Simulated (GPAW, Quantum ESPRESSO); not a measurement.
Consider Cu2S (Fm-3m).

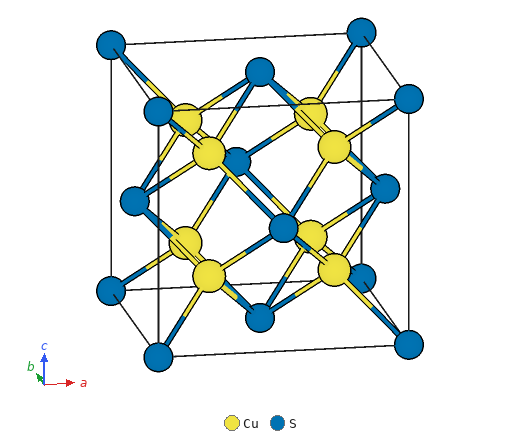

The structure (copper yellow, sulfur blue). Some periodic images of atoms are drawn too.

```
Cu S
1.0
     0.00000    2.77648    2.77648
     2.77648    0.00000    2.77648
     2.77648    2.77648    0.00000
Cu S
2 1
Direct
  0.25000 0.25000 0.25000
  0.75000 0.75000 0.75000
  0.00000 0.00000 0.00000
```

Absorber: atom 1, with 4 S at 2.40 Å (tetrahedral, site symmetry -43m). Method: Quantum ESPRESSO XSpectra, LDA, excited-electron core hole (neutral cell), 12-atom cell with 5.6 Å between holes, 4×4×4 k points, dipole transitions, Lorentzian half width 0.78 eV up to 4 eV, rising linearly to 1.75 eV at 25 eV (not a setting of the program: the run's 0.4 eV curve was folded afterwards with a further Lorentzian).

What does the Cu K edge look like?

Main maxima up to 30 eV above the zero (height): 3.2 eV (1.10), 7.0 eV (0.99), 12.6 eV (1.30), 20.7 eV (1.08) and 25.0 eV (1.14). A K edge sees empty p states on the absorber. The total-energy difference is 8996.28 eV. One term is added: -29.79 eV, since the hole is spin-paired here and a spin-polarised one costs that much less in the free atom (computed apart). The photon energy is then 8966.49 eV. The tabulated edge of the element is 8979 eV. The functional leaves an error in such absolute values: in the free atom LDA prices this hole 18.3 eV below PBE (computed apart), and PBE is itself good to a few eV.

The Cu K spectrum (energy from the energy zero of the input (xe0, at the border of filled and empty states); intensity scaled to a mean of 1 over the first 20 eV; folded afterwards to Lorentzian half width 0.78 eV up to 4 eV, rising linearly to 1.75 eV at 25 eV; the points at xe0, where the cut of filled states can leave a spike, are interpolated):

```
E (eV)  intensity
  -2.0       0.10
  -0.5       0.20
   1.0       0.51
   2.5       0.85
   4.0       0.94
   5.5       0.83
   7.0       0.99
   8.5       1.01
  10.0       1.20
  11.5       1.27
  13.0       1.30
  14.5       1.24
  16.0       1.06
  17.5       0.94
  19.0       0.95
  20.5       1.07
  22.0       1.04
  23.5       1.08
  25.0       1.14
  26.5       1.06
  28.0       1.00
  29.5       0.95
  31.0       0.95
```

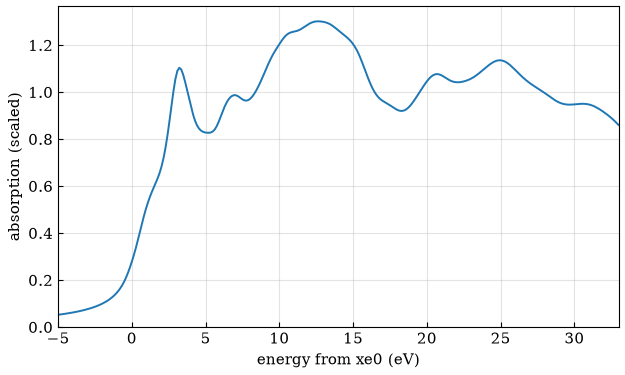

The Cu K edge.

The unit cell's mesh shows no gap over 0.35 eV. That is right for a metallic compound; for a small-gap or correlated insulator it would be the fault of the functional or of the assumed magnetic order, and the hole would be screened too well. The holes are only 5.6 Å apart, so the shape is probably not converged with cell size; no larger cell was run here. The structure is a computed Materials Project entry and may be a hypothetical form.

What the underlying runs cost (LDA, Cu2S, cutoff 61 Ry), all on 4 MPI ranks of Arm Neoverse V1, shared host:

| program | run | atoms | k-mesh | core hole | wall time |
| --- | --- | --- | --- | --- | --- |
| Quantum ESPRESSO's pw.x | SCF | 3 | 8×8×8 | – | 8.5 s |
| Quantum ESPRESSO's pw.x | SCF | 12 | 5×5×5 | XCH | 71 s |
| Quantum ESPRESSO's xspectra.x | absorption spectrum | 12 | 4×4×4 | XCH | 90 s |

Each time is that of one step. Some steps read the files of earlier runs, which need not all be listed here.

[Banner, clock and machine lines of the logs are left out without a mark of their own.]

[Logs are printed without paths, hosts, clocks, repeated set-up lines and the standing remarks that a program may print on its own settings, such as how far it seeks lower states.]

[Hosts, paths, dates, database ids (printed as entryN), source tags and the programs' standing remarks are cut or masked in the printed files.]

[Lists of maxima count a maximum above −3 eV only where it reaches 4 % of the highest in the window and stands out from its surroundings by 2 % of it (1.5 % where it reaches 55 %); shoulders and weaker maxima are passed over, and of the rest the first, up to two pre-edge ones and the few strongest are named.]

[This study's Quantum ESPRESSO runs used version 7.5.]
